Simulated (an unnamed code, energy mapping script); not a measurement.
# EuGe3Ir: exchange couplings from total energies, part 3 of 3

Wanted: the magnetic order of EuGe3Ir, its couplings and an estimate of its ordering temperature, by PBE+U (6 eV).

PBE with U = 6 eV on Eu f, ortho-atomic projectors; plane waves, U on orthogonalised atomic orbitals unless named otherwise, collinear spin, no spin–orbit coupling.

So far. Step 10 (Parallel start in cell E (15 atoms)): The run ends ferromagnetic. For each magnetic atom its energy differs from the parallel run of the first cell by -0.36 meV, an error that one common reference would have brought in. Step 11 (Uncompensated ++− start in cell E (15 atoms)): The run ends ferrimagnetic, 2.03 meV a magnetic atom below the parallel order of its cell (energies taken at zero occupation width, not the printed F).

### 12. Mapping onto a Heisenberg model

Each energy difference is a sum of couplings weighted by the pairs that the order reverses. A few near shells are fitted to the differences by least squares. Energies are those extrapolated to zero occupation width, not the free energies F.

Energies from the parallel order of the same cell:

```
                      order  atoms  energy (meV a magnetic atom)  moments (μB)  moments kept as typed  opposed neighbours at 4.47, 5.97, 6.33 Å
         parallel in cell A     10                          0.00          6.91                    yes                                   0, 0, 0
   compensated +− in cell A     10                         -1.75          6.92                    yes                                   4, 4, 0
         parallel in cell B     10                          0.00          6.91                    yes                                   0, 0, 0
   compensated +− in cell B     10                         -2.79          6.91                    yes                                   0, 8, 0
         parallel in cell C     10                          0.00          6.91                    yes                                   0, 0, 0
   compensated +− in cell C     10                         -2.89          6.92                    yes                                   2, 4, 4
         parallel in cell D     15                          0.00          6.91                    yes                                   0, 0, 0
uncompensated ++− in cell D     15                         -2.18          6.91                    yes                          2.67, 2.67, 1.33
         parallel in cell E     15                          0.00          6.91                    yes                                   0, 0, 0
uncompensated ++− in cell E     15                         -2.03          6.91                    yes                          1.33, 5.33, 2.67
```

The Heisenberg fit (each pair counts twice, positive J is ferromagnetic):

```
 pair  distance (Å)  neighbours  J (meV)
Eu–Eu          4.47           4  -0.0405
Eu–Eu          5.97           8  -0.0428
Eu–Eu          6.33           4   -0.159
Eu–Eu          8.70          16  -0.0651
```

Adding the shell at 8.94 Å gives -0.044, -0.035, -0.17, -0.070 and 0.031 meV and a mean-field temperature of 6.37 K, an exact solve that tests nothing.

The script's first fit left out a shell that the energies need; these couplings, and the temperatures drawn from them, were computed anew from the same energies.

In mean field these couplings order at 5.26 K, and give a Curie–Weiss temperature of -16.9 K.

### 13. Ordering temperature by Monte Carlo

Mean field ignores fluctuations and overstates the ordering temperature, so the model is also sampled. The heat capacity peaks where order sets in.

Classical unit spins with these couplings on 10×8×4 copies of a cell that holds the lowest order (640 spins), heat-bath sweeps, cooled from random directions, 300 sweeps to settle and 900 measured at each temperature.

```
T (K)  order along the lowest pattern  net moment  heat capacity (k_B a spin)
 0.63                            0.04        0.01                        1.17
 1.17                            0.05        0.01                        1.05
 1.72                            0.06        0.01                        1.29
 2.26                            0.07        0.01                        1.44
 2.53                            0.08        0.01                        2.05
  2.8                            0.10        0.01                        1.92
 3.34                            0.09        0.01                        1.06
 3.62                            0.08        0.01                        0.78
 4.16                            0.07        0.02                        0.70
  4.7                            0.07        0.02                        0.47
 5.24                            0.06        0.02                        0.42
 5.79                            0.06        0.02                        0.32
```

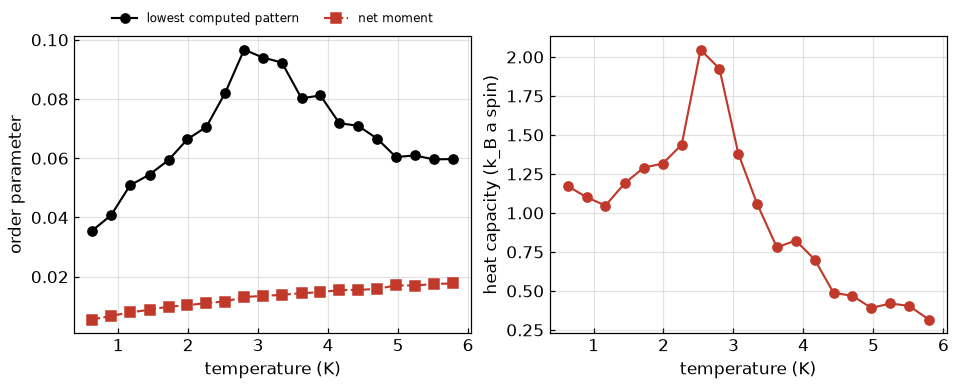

Order parameter and heat capacity against temperature.

The smoothed heat capacity peaks at 2.6 K. The order column follows one pattern alone; equivalent domains or another pattern share the rest.

### 14. Comparison

The first set of orders, under PBEsol+U (6 eV), took 2.1 min of wall time summed over its finished orders (seed run apart), these 2.1 min.

```
                           quantity  this set  first set
                   J at 4.47 Å, meV   -0.0405    -0.0284
                   J at 5.97 Å, meV   -0.0428    -0.0443
                   J at 6.33 Å, meV    -0.159     -0.154
                   J at 8.70 Å, meV   -0.0651    -0.0633
ordering temperature, mean field, K      5.26       5.08
 heat-capacity peak, Monte Carlo, K       2.6        2.6
```

The coupling that led in the first set goes from -0.154 to -0.159 meV.

### 15. Summary of results

```yaml
lowest_order_tried: compensated +− in cell C
largest_fitted_value_eu_eu_at_6p33_a: -0.159 meV
ordering_temperature_mean_field: 5.26 K
heat_capacity_peak_monte_carlo: 2.6 K
```

In words: Of the orders tried, EuGe3Ir prefers the order “compensated +− in cell C” under PBE+U (6 eV), with 2 of 4 neighbours at 4.47 Å, 4 of 8 neighbours at 5.97 Å and 4 of 4 neighbours at 6.33 Å opposed. The next opposed order lies only 0.10 meV higher, so the two are not resolved. The largest fitted coupling is the Eu–Eu pair at 6.33 Å, antiferromagnetic at -0.16 meV. It also takes up the part of reversed shells that are not fitted, so neither its size nor its rank as a single path is established. The orders also reverse pairs at 8.94 and 10.00 Å, which are not fitted, so the fitted values hold their part too. With 5 differences for 4 couplings the fit misses by 0.074 meV at most, a small part of the spread. In the fitted orders moments change by up to 0.12 % against the parallel run of the same cell, so their size stays put. Every order is gapless on its mesh at this level. In a metal exchange reaches farther, and a short model of fixed moments is less apt. One more shell, at 8.94 Å, moves the mean-field temperature from 5.26 to 6.37 K, so the temperatures, and any agreement with experiment, hang on where the fit is cut. Monte Carlo puts the peak at 0.49 of the mean-field temperature, low enough to point to frustration or weakly coupled layers or chains. In tests on simple cubic and body-centred models such peaks lay 5 to 6 % under the bulk value. On cooling, the order along the one computed pattern stays at or under 0.10: the model settles in an equivalent domain, a degenerate mixture or another order. The Curie–Weiss temperature is 6.5 times the peak temperature in size, a mark of frustration. The parallel order holds 7 μB a magnetic atom, spin 3.5; the common factor (S+1)/S would raise the classical 2.6 K to 3.34 K, a correction that often overshoots. The classical value and the one scaled by (S+1)/S differ by a factor of 1.3, so closeness of either to the measured temperature is partly a matter of convention.

Calculation against experiment:

```
                             quantity  measured  PBE+U (6 eV), Monte Carlo  PBE+U (6 eV), Monte Carlo × (S+1)/S
ordering temperature (spin model) (K)      12.4              2.6 (-79.0 %)                        3.3 (-73.0 %)
```

Measured values from arxiv:1503.00936 (2015).

How well it matches: The ordering temperature is off by -79.0 % at PBE+U (6 eV), Monte Carlo: a clear miss. No cell relaxation is part of this session.

Wall times in the study that this comes from, which may hold more runs than are used here (unnamed code, EuGe3Ir, cutoff 420 eV), all on 1 × NVIDIA GB200 (shared by up to 2 runs) with 8 threads of Arm Neoverse V2, shared host:

| run | level | atoms | k-mesh | runs | wall time |
| --- | --- | --- | --- | --- | --- |
| SCF and linear-response U | PBEsol+U, spin-polarised | 10 | 4×4×4 | 1 | 22 s |
| SCF | PBEsol+U, spin-polarised | 10 | 8×8×7 | 2 | 6.4 to 6.7 s each |
| SCF | PBEsol+U, spin-polarised | 10 | 10×10×5 | 2 | 2.7 to 2.8 s each |
| SCF | PBEsol+U, spin-polarised | 10 | 11×11×11 | 2 | 23 to 26 s each |
| SCF | PBEsol+U, spin-polarised | 15 | 9×9×9 | 2 | 11 to 12 s each |
| SCF | PBEsol+U, spin-polarised | 15 | 10×10×10 | 2 | 18 to 19 s each |
| SCF | PBE+U, spin-polarised | 10 | 8×8×7 | 2 | 6.7 to 7.3 s each |
| SCF | PBE+U, spin-polarised | 10 | 10×10×5 | 2 | 2.5 to 2.7 s each |
| SCF | PBE+U, spin-polarised | 10 | 11×11×11 | 2 | 25 s each |
| SCF | PBE+U, spin-polarised | 15 | 9×9×9 | 2 | 11 to 12 s each |
| SCF | PBE+U, spin-polarised | 15 | 10×10×10 | 2 | 14 to 17 s each |

[Logs and program files are shortened in this print: banners, set-up blocks, solver, clock and traceback lines can be left out without a mark of their own.]

[Logs are printed without paths, hosts, clocks, repeated set-up lines and the standing remarks that a program may print on its own settings, such as how far it seeks lower states.]

[Hosts, paths, dates, database ids (printed as entryN), source tags and the programs' standing remarks are cut or masked in the printed files.]

[Where a cell is said to come from a database of computed structures, the database is the Materials Project.]
